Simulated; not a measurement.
# How SrBi₂O₆ absorbs light

SrBi₂O₆, trigonal, space group P3̄1m (No. 162), with a = 5.541 Å and c = 5.340 Å. The response was computed with r²SCAN, from independent transitions between the bands, on a mesh of 6 × 6 × 4 k-points, with Gaussian lines of 0.17 eV full width. The curve follows from the dielectric function for the field across the optic axis.

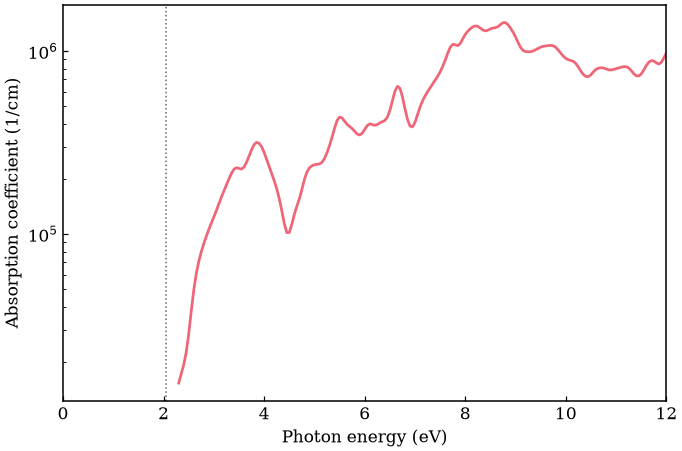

The dotted line marks the smallest vertical gap on the mesh, 2.04 eV. The absorption curve is drawn from 2.3 eV on, since nearer the gap the width of the lines shapes it. At 3.5 eV the coefficient is 230000 per cm, so the intensity falls to 1/e within 43.8 nm.

Weak waves in the curves can still stem from the k-mesh. Excitons are missing, so measured absorption is stronger near its onset. Local fields are left out too. The smallest gap of all, 1.84 eV on the mesh, is indirect; the weak absorption that sets in there needs phonons and is missing here. r²SCAN as a rule gives too small a gap, while the missing spin–orbit coupling, sizeable for Bi, as a rule widens it.

Cost of the run (SCF and optical response, r2SCAN, SrBi2O6, 9 atoms, k-mesh 5×5×4, cutoff 500 eV, dense mesh 6×6×4): 97 s of wall time on 4 threads of Intel Xeon Platinum 8488C (Sapphire Rapids), shared host.
